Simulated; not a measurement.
# Li_Mg in LiMgVO4 (Cmcm), charge 0, part 2 of 2

Aim: the structure, spin and electronic states of Li_Mg in LiMgVO4 (Cmcm) with charge 0. The model is a cell of 56 host atoms with 1 Mg taken out and 1 Li put in.

Plane-wave PAW DFT, PBEsol and r2SCAN; relaxation and single points of a defect supercell.

So far: The starting structure; Relaxation, PBEsol.

### Step 3. Single point on the relaxed structure

Level of this step: plane-wave PAW DFT, PBEsol; single point of a neutral defect supercell on the structure relaxed with PBEsol.

The relaxed structure is kept and the sampling changed to a 2×2×2 shifted mesh. This run also reports how far each state near the gap is spread, and the spin density at the nuclei.

The sampling is now a 2×2×2 shifted mesh.

File q0_M1.point/input.yaml:

```yaml
crystal:
  checkpoint: "../q0_M1.relax.run"
  host: checkpoint
basis:
  ecutwfc: 420
  xc_grid: 2
hamiltonian:
  xc: pbesol
kpoints:
  mp_grid: { grid: [2, 2, 2], shift: [0.5, 0.5, 0.5] }
magnetization:
  spin_polarized: true
  initial_magnetization: 1
  spin_locking: { lock_magnetization: hard }
scf:
  occupations: { method: fermi_dirac, width: 0.01 }
  max_iter: 80
output:
  forces: true
  eigenvalues: true
  charged_corrections:
    epsilon: [3.63, 3.69, 3.6]
    static_epsilon: [12.15, 8.58, 7.38]
    defect_position: [0.25, 0.75, 0.75]
  eigenstates: { localisation: true }
  populations: true
  efg: {}
  band_densities: [{ bands: [v1, v1] }, { bands: [c1, c1] }]
  write_density: true
  write_potential: true
  volumetric_format: npy
  elf: true
checkpoint:
  read: "../q0_M1.relax.run"
  write: "../q0_M1.point.run"
  compress: false
  write_wavefunctions: false
  write_every: 100000
```

The run is started by

```sh
> dft run input.yaml --threads 4 --pin off --max-ram 7536MiB --backend cpu --events-out ev --progress --plain --runs-dir out
```

Numbers of over 12 decimals in the logs are rounded to 6 here.

The log of the run:

```text
[...]
crystal.checkpoint: the structure is that of <dir>, a `relax` run, at its step 7: its result, under pbesol at a charge of 0 e; 56 atoms read, 0 with a starting moment; crystal.structure_sha256 for this input is
[...]
Crystal: 56 atoms, lattice volume = 599.453 Å³
Basis set: ecut = 420 eV, 11639 PW (Γ), exchange–correlation on 144×120×144 points (8 copies of the dense FFT grid, shifted against one another)
Bands: 253, of which v1, the nominal top of the filled ones, is band 197 counted from 1 (196 counted from 0)
Symmetry: 1 space group operations
[...]
k-points: 4 of 8 (time reversal used)
[...]
Stability of the state it starts from, as read at its close in the collinear treatment: not read negative (Ritz values of 1 − χ₀K, real part plus size of imaginary part, from 1.0 to 1.1, by its mixing steps under no symmetry); [...]
Starting moments: Σ|m| = 1 μB on 56 of 56 sites; this step starts from the density that it was given
[...]
iter 1 solved again at ethr=6.24e-6 eV; its pass at ethr=3.10e-3 eV (dr2=2.45e-2 eV) is discarded
SCF iter   1: F=—  HF=-56298.392061 eV  |F-HF|=—  |Δ(HF+E_count)|=         —  Δρ=1.77e-3 (↑1.62e-4 ↓1.77e-3)  dr2=2.39e-2  dr2_m=4.32e-3  M=1.000 μB ∫|m|=1.253 μB  β_m=0.30  ethr=6.24e-6  ⟨swp⟩=5.8  Hψ=11788  notcnv=0
[...]
spin=Collinear: Kerker preconditioning applied to the charge; magnetization (m = ρ↑ − ρ↓) channel mixes plain (no charge-response kernel on spin).
SCF iter   2: F=—  HF=-56298.390821 eV  |F-HF|=—  |Δ(HF+E_count)|=   1.24e-3  Δρ=4.35e-4 (↑3.78e-4 ↓4.35e-4)  dr2=1.71e-3  dr2_m=4.17e-4  M=1.000 μB ∫|m|=1.248 μB  β_m=0.31  ethr=6.08e-6  ⟨swp⟩=2.0  Hψ=2365  notcnv=0
[...]
SCF iter  16: F=-56298.391401 eV  HF=-56298.391401 eV  |F-HF|=1.21e-9  |Δ(HF+E_count)|=  3.35e-10  Δρ=3.75e-7 (↑1.40e-7 ↓3.75e-7)  dr2=1.60e-9  dr2_m=1.99e-10  M=1.000 μB ∫|m|=1.237 μB  ethr=2.07e-12  ⟨swp⟩=5.0  Hψ=7784  notcnv=0
SCF 1 converged in 16 iterations: F = -56298.391401 eV  dr2 = 1.60e-9
[...]
SCF converged after 16 iterations
[...]
Magnetization: 1.0000 μB (197.0000 up, 196.0000 down)
Absolute magnetization: 1.2376 μB (∫|ρ↑−ρ↓|, with the PAW one-centre terms)
[...]
Per-site moments (μB) at R_I (Å): [(-0.000145037, 0.790424), (-0.000232344, 0.794589), (-0.000226725, 0.793778), [... 53 left out ...]
Free energy (F): -56298.391401 eV
[...]
Internal energy: -56298.386580 eV  (E = F + TS)
E sigma→0 (E₀):  -56298.388990 eV
Entropy (-TS):   -0.004821 eV (-0.086 meV/atom)
Fermi energy:    4.960639 (↑ 6.742042, ↓ 4.960446) eV
[...]
--- Forces (eV/Å), atoms counted from 1 ---
  atom   1  Li    -0.00084646    -0.00379821     0.00599105
  atom   2  Li     0.00149693     0.00510766     0.01464259
  [... 5 atoms left out ...]
  atom   8  Li    -0.00569445     0.00181099    -0.00646038
  atom   9  Mg     0.01284917    -0.00854368     0.00103436
  [... 2 atoms left out ...]
  atom  12  Mg    -0.01223203     0.00771469    -0.00474168
  [... 1 atom left out ...]
  atom  14  Li    -0.00075497     0.00247455     0.00054326
  [... 11 atoms left out ...]
  atom  26  O      0.01201955     0.01795566    -0.01342338
  [... 3 atoms left out ...]
  atom  30  O      0.01260293    -0.00167378     0.00450887
  [... 3 atoms left out ...]
  atom  34  O     -0.01810843    -0.00413701    -0.00324304
  [... 7 atoms left out ...]
  atom  42  O     -0.01435137    -0.02232174     0.01985549
  [... 5 atoms left out ...]
  atom  48  O     -0.00027100    -0.01766961    -0.00528358
  [... 3 atoms left out ...]
  atom  52  O      0.00497930     0.01065658     0.00540549
  [... 4 atoms left out ...]
  max |Σ_I F_I| component: 1.59e-6 eV/Å
--- PAW observables at the nuclei: V_zz in 10²¹ V/m², potentials from the cell's mean, atoms counted from 1 ---
  [... 14 lines on atoms farther from the defect left out ...]
  atom   8  Li V_zz =    -0.170551   η = 0.1830   by run symmetry: allowed
            electrostatic potential = -168.918764 V   contact ρ = 93.009856 e/Å³   contact ρ_s (e/Å³): all electrons -0.002110, valence -0.002098
  atom   9  Mg V_zz =    -0.248855   η = 0.2495   by run symmetry: allowed
[...]
atom  12  Mg V_zz =    -0.255916   η = 0.2334   by run symmetry: allowed
[...]
atom  14  Li V_zz =    -0.052606   η = 0.3611   by run symmetry: allowed
[...]
atom  26  O  V_zz =    +2.870312   η = 0.5900   by run symmetry: allowed
[...]
atom  30  O  V_zz =    +1.668159   η = 0.5243   by run symmetry: allowed
[...]
atom  34  O  V_zz =    +1.670447   η = 0.5223   by run symmetry: allowed
[...]
atom  42  O  V_zz =    +2.874922   η = 0.5912   by run symmetry: allowed
[...]
atom  48  O  V_zz =    +1.656165   η = 0.4983   by run symmetry: allowed
[...]
atom  52  O  V_zz =    +1.658130   η = 0.4921   by run symmetry: allowed
[...]
--- Band table (eV; the first three rows and the last of 8) ---
[...]
[... further k-points left out ...]
--- Löwdin populations: 56 sites ---
  site symbol       q [e]    m [muB]
     0     Li      2.2911    -0.0007
     1     Li      2.2855    -0.0009
  [... 5 atoms left out ...]
     7     Li      2.2851    -0.0010
     8     Mg      8.3983    -0.0004
  [... 2 atoms left out ...]
    11     Mg      8.3983    -0.0004
  [... 1 atom left out ...]
    13     Li      2.2831    -0.0012
  [... 11 atoms left out ...]
    25      O      6.6485     0.1197
  [... 3 atoms left out ...]
    29      O      6.8059     0.0270
  [... 3 atoms left out ...]
    33      O      6.8060     0.0270
  [... 7 atoms left out ...]
    41      O      6.6489     0.1199
  [... 5 atoms left out ...]
    47      O      6.8069     0.0268
  [... 3 atoms left out ...]
    51      O      6.8070     0.0268
  [... 4 atoms left out ...]
  spilling = 0.005400 (of n_electrons = 393.000000)
--- Band densities, each state counted as filled ---
  window                                       electrons  max residual (eV)  cut levels
  bands: [v1, v1]                    1.000000 + 1.000000             1.4e-5           0
  bands: [c1, c1]                    1.000000 + 1.000000             4.5e-5           0
```

It took 2.7 min on 4 threads of Arm Neoverse V1, shared host; peak memory 3.3 GiB; 10 min of CPU time.

In the SCF lines HF is the Harris–Foulkes energy and dr2 the Hartree energy of the density residual, in eV; the loop may stop once dr2 is under the threshold and the program's other checks hold. Hψ counts applications of the Hamiltonian.

Under PBEsol at a 2×2×2 shifted mesh the largest force component on this structure is 0.10 eV/Å, so it isn't at rest in these settings.

From eigenstates.tsv, first k-point; energies on the run's zero. The participation number counts the atoms that a state is spread over, of 56; bands count from 0.

```csv
spin,band,energy (eV),occupation,participation,largest share on,share
down,190,4.588,1.00,24.7,O39,0.06
down,191,4.598,1.00,25.6,O38,0.07
down,192,4.679,1.00,21.4,O25,0.08
down,193,4.782,1.00,32.7,O31,0.04
down,194,4.819,1.00,23.2,O42,0.09
down,195,4.946,0.81,17.7,O53,0.09
down,196,5.092,0.00,15.5,O28,0.10
down,197,8.567,0.00,12.5,V20,0.17
down,198,8.685,0.00,9.4,V20,0.21
down,199,8.707,0.00,6.6,V20,0.27
down,200,8.742,0.00,12.9,V24,0.13
up,191,4.527,1.00,21.7,O38,0.08
up,192,4.557,1.00,26.4,O48,0.06
up,193,4.672,1.00,22.0,O53,0.08
up,194,4.743,1.00,27.4,O31,0.05
up,195,4.869,1.00,18.1,O44,0.10
up,196,4.915,1.00,16.7,O39,0.09
up,197,8.569,0.00,12.3,V20,0.17
up,198,8.678,0.00,9.3,V20,0.21
up,199,8.706,0.00,6.6,V20,0.27
up,200,8.743,0.00,13.0,V24,0.13
up,201,8.759,0.00,11.7,V21,0.15
```

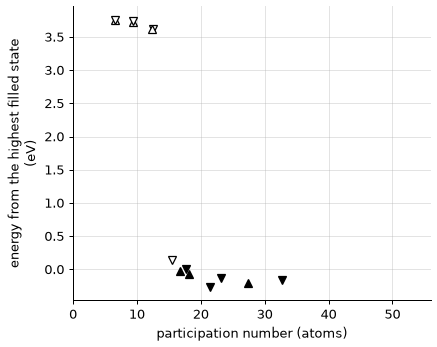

States next to the filling edge at the first k-point: energy against spread. Filled marks are occupied, open marks empty; triangles up and down are the spins.

Löwdin populations of the atoms near the centre, and their excess over far atoms of the same element, which can also hold differences between inequivalent host sites (the log counts sites from 0):

```csv
atom,distance from the centre (Å),electrons,excess
Li14,0.01,2.283,-0.008
O42,2.11,6.649,-0.198
O26,2.11,6.649,-0.198
O30,2.20,6.806,-0.041
O48,2.20,6.807,-0.040
O52,2.20,6.807,-0.040
O34,2.21,6.806,-0.041
Mg12,3.08,8.398,-0.006
```

The largest moments in the atoms' spheres: O42 0.09, O26 0.09, O28 0.09, O44 0.09, O25 0.08, O41 0.08 μB.

Contact couplings A = (2/3) μ0 ge μB gN μN ρs / (2S h), for each element's most abundant magnetic isotope:

```csv
atom,isotope,distance from the centre (Å),contact spin density (e/Å³),A (MHz)
V23,51V,3.45,-0.0227,-4.0
V19,51V,3.45,-0.0227,-4.0
V22,51V,3.45,-0.0214,-3.7
V18,51V,3.46,-0.0213,-3.7
O28,17O,3.55,0.0403,-3.6
O44,17O,3.56,0.0401,-3.6
O25,17O,3.56,0.0384,-3.4
O41,17O,3.55,0.0384,-3.4
V21,51V,3.42,-0.0172,-3.0
V17,51V,3.43,-0.0171,-3.0
```

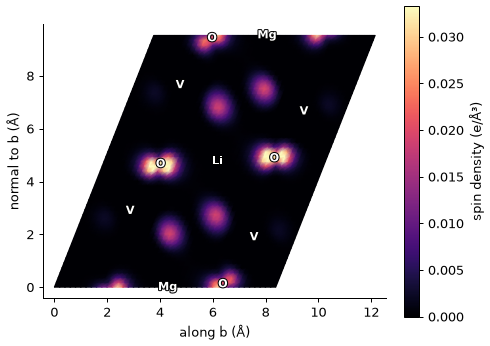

Spin density in the bc plane at fractional x = 0.250, through the centre, with atoms of Mg and Li and V and O within 0.45 Å of it.

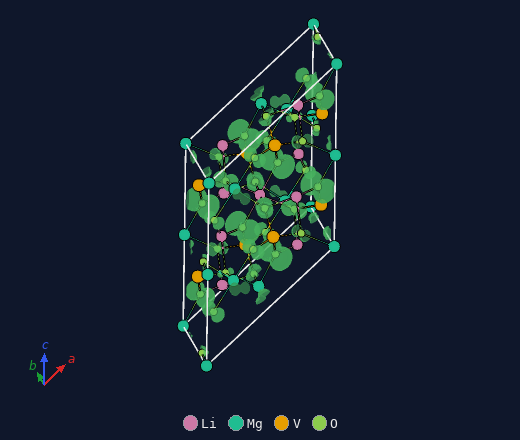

Surface of spin density = 0.0083 e/Å³, which holds about 70 % of the integral of its size. Bonds to atoms that aren't drawn are left out.

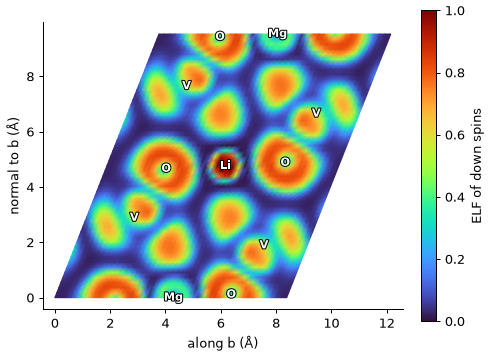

ELF of down spins in the bc plane at fractional x = 0.250, through the centre, with atoms of Mg and Li and V and O within 0.45 Å of it. It is the smooth field of the valence electrons, not physical close to the nuclei.

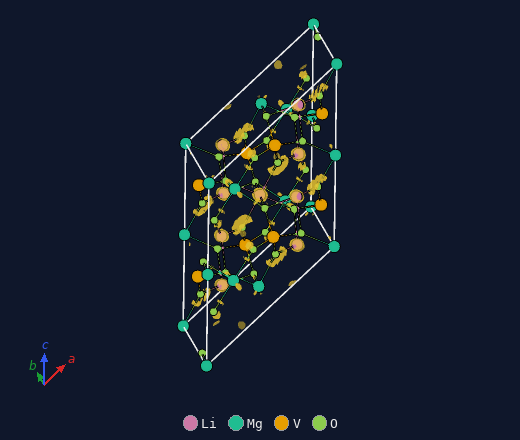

Surface of ELF of down spins = 0.85. Bonds to atoms that aren't drawn are left out.

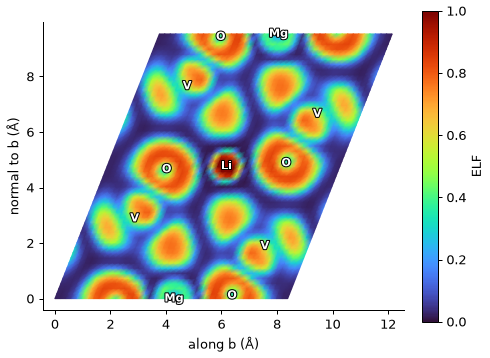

ELF in the bc plane at fractional x = 0.250, through the centre, with atoms of Mg and Li and V and O within 0.45 Å of it. It is the smooth field of the valence electrons, not physical close to the nuclei.

### Step 4. Single point, r2SCAN

r2SCAN on the same structure is run to see how far the result rests on the functional, though not on the errors that semilocal functionals share; the sampling changes too, to one point at (¼, ¼, ¼), so differences hold both changes.

The sampling is now one point at (¼, ¼, ¼).

File q0_M1.r2scan/input.yaml:

```yaml
crystal:
  checkpoint: "../q0_M1.relax.run"
  host: checkpoint
basis:
  ecutwfc: 500
  xc_grid: 2
hamiltonian:
  xc: r2scan
kpoints:
  mp_grid: { grid: [1, 1, 1], shift: [0.25, 0.25, 0.25] }
magnetization:
  spin_polarized: true
  initial_magnetization: 1
  spin_locking: { lock_magnetization: hard }
scf:
  occupations: { method: fermi_dirac, width: 0.01 }
  max_iter: 80
output:
  forces: true
  eigenvalues: true
  charged_corrections:
    epsilon: [3.63, 3.69, 3.6]
    static_epsilon: [12.15, 8.58, 7.38]
    defect_position: [0.25, 0.75, 0.75]
checkpoint:
  write: "../q0_M1.r2scan.run"
  compress: false
  write_wavefunctions: false
  write_every: 100000
```

The log of the run:

```text
[...]
Warning: This run holds its total moment fixed (magnetization.spin_locking.lock_magnetization: hard) and mixes its density by anderson or broyden (scf.mixing.algorithm, typed or taken by auto). [...]
[...]
Crystal: 56 atoms, lattice volume = 599.453 Å³
Basis set: ecut = 500 eV, 15253 PW (Γ), exchange–correlation on 160×128×150 points (8 copies of the dense FFT grid, shifted against one another)
Bands: 253, of which v1, the nominal top of the filled ones, is band 197 counted from 1 (196 counted from 0)
Symmetry: 1 space group operations
[...]
k-points: 1
[...]
Starting moments: Σ|m| = 1 μB on 56 of 56 sites
[...]
--- Forces (eV/Å), atoms counted from 1 ---
  atom   1  Li     0.00168098     0.01562377     0.00488802
  atom   2  Li     0.00023645     0.00942780    -0.00503621
  [... 5 atoms left out ...]
  atom   8  Li     0.00052255    -0.00961929     0.01286285
  atom   9  Mg    -0.00314991    -0.02193785     0.00533569
  [... 2 atoms left out ...]
  atom  12  Mg     0.00374218     0.02123986    -0.00970946
  [... 1 atom left out ...]
  atom  14  Li    -0.00094961     0.00298128     0.00057978
  [... 11 atoms left out ...]
  atom  26  O     -0.00347624     0.00755500     0.02385953
  [... 3 atoms left out ...]
  atom  30  O      0.04021936    -0.00569030     0.01338853
  [... 3 atoms left out ...]
  atom  34  O     -0.04644744    -0.00109298    -0.01208315
  [... 7 atoms left out ...]
  atom  42  O      0.00071124    -0.01247953    -0.01669529
  [... 5 atoms left out ...]
  atom  48  O      0.05409776    -0.00666069    -0.01368545
  [... 3 atoms left out ...]
  atom  52  O     -0.04898352    -0.00142307     0.01382232
  [... 4 atoms left out ...]
  max |Σ_I F_I| component: 1.38e-3 eV/Å
--- Band table (eV) ---
[...]
[key lines of the parts left out:]
SCF converged after 17 iterations
Magnetization: 1.0000 μB (197.0000 up, 196.0000 down)
Free energy (F): -56927.912414 eV
Fermi energy:    4.772264 (↑ 6.643788, ↓ 4.771838) eV
```

Elapsed: 75 s, on 4 threads; peak memory 2.5 GiB; 4.9 min of CPU time.

Under r2SCAN at one point at (¼, ¼, ¼) the largest force component on this structure is 0.09 eV/Å. Filled and empty levels lie 0.21 eV apart, against 0.13 eV under PBEsol at the same k-points.

The largest moments in the atoms' spheres: O42 0.12, O26 0.12, O28 0.11, O44 0.11, O25 0.10, O41 0.10 μB.

From the caveats of place-levels on the PBEsol run of this state at a 2×2×2 shifted mesh, each cut to its opening words:

- charge 0 (1 μB): its alignment with the host at atomic sites is doubtful: the mean over the far sites moves by +0.0545 eV from their farther parts to their nearer, more than [...]

### Step 5. Outcome

```json
{"charge": "0", "total moment": "1.00 μB, locked in the input", "energy gained in the first finished relaxation of this state as set up": "1.42 eV, from the randomly displaced start", "largest displacement from the ideal sites (PBEsol)": "0.08 Å", "neighbours of Li14 (PBEsol)": "O 2.11, O 2.11, O 2.20, O 2.20, O 2.20, O 2.20 Å", "move of Li14 off its site": "0.00 Å", "states at the filling edge": "filled in part", "largest moment in an atom's sphere": "0.12 μB on O42; 3 others come within a tenth of that"}
```

What this shows: At charge 0 the cell relaxes by 1.42 eV from its start (a figure that depends in part on that start) in its first finished relaxation; after the last one (PBEsol) atoms stand up to 0.08 Å from the ideal sites. place-levels (PBEsol) holds charge 0 at 1 μB, and puts (0/−1) at 0.07 eV above the valence top, with a gap of 3.41 eV. The energy fell by 1.418 eV from the randomly displaced start; against the sites as typed, O30 ends farthest off, by 0.08 Å, once the mean shift is taken out. Under PBEsol at a 2×2×2 shifted mesh the largest force component on this structure is 0.10 eV/Å, so it isn't at rest in these settings. Under PBEsol at a 2×2×2 shifted mesh, some levels at the filling edge are filled in part, under a smearing of 0.01 eV. Limits: the images are only 8.4 Å apart; PBEsol makes the gap too small and tends to spread out bound carriers; force components of up to 0.10 eV/Å remain in a run at the final settings.

[Logs are printed without paths, hosts, clocks, repeated set-up lines and the standing remarks that a program may print on its own settings, such as how far it seeks lower states.]

[Hosts, paths, dates, database ids (printed as entryN), source tags and the programs' standing remarks are cut or masked in the printed files.]

[A defect's name tells the site on which it was built; relaxed atoms can leave that site.]

[For some hosts the program warned that the k-mesh of the response run may be too coarse for force constants and the static dielectric constant; such warnings are not shown here.]
